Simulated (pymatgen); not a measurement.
# X-ray and neutron powder patterns of AlH₃

AlH₃ in the trigonal space group R3̄c, with a = 4.449 Å and c = 11.804 Å. The two patterns below are simulations from the same structure, for Co Kα₁ radiation (1.7890 Å) and neutrons of 2.52 Å (without magnetic scattering). The axis d doesn’t depend on the wavelength, so lines of the same planes stand at the same place.

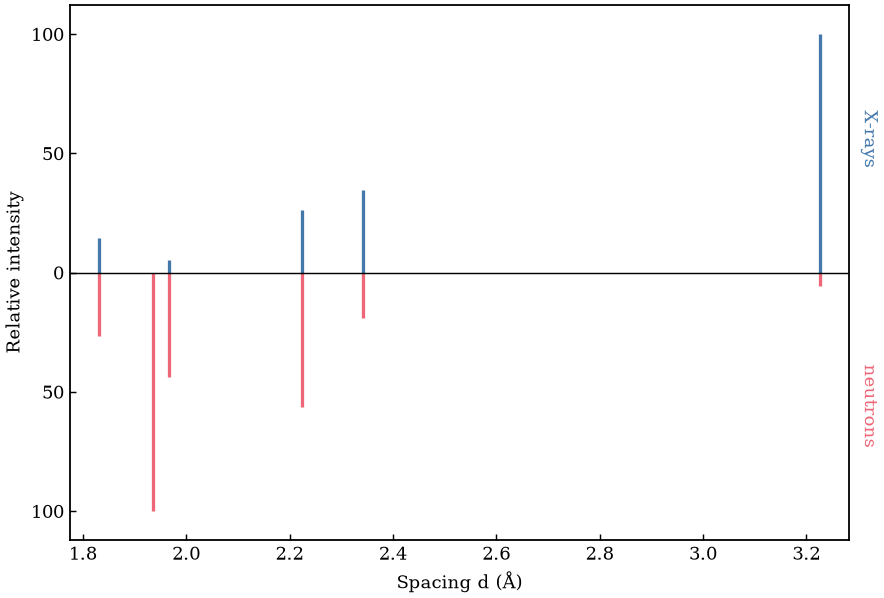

In the range that both cover, (012) (d = 3.226 Å) is the strongest line with X-rays and (113) (d = 1.937 Å) with neutrons. (006) goes from 5 % with X-rays to 44 % with neutrons. (012) goes from 100 % with X-rays to 6 % with neutrons. X-rays scatter from electrons, so Al with 13 of them outweighs H with 1, and the atoms' scattering falls off towards small d. Neutrons scatter from nuclei, without such a fall-off, and with scattering lengths that have nothing to do with the number of electrons: 3.4 fm for Al and −3.7 fm for H. The negative sign of H means a phase opposite to that of the other nuclei. The X-ray pattern was computed with B factors of 0.7 to 0.8 Å², the neutron pattern with the atoms at rest. Both patterns are scaled to their strongest line in the range shown; lines under about 0.5 % are missing.

What the underlying runs cost (pymatgen, AlH3), all on 1 thread of Arm Neoverse V1, shared host:

| run | wall time |
| --- | --- |
| X-ray powder pattern | 1.6 s |
| neutron powder pattern | 1.6 s |
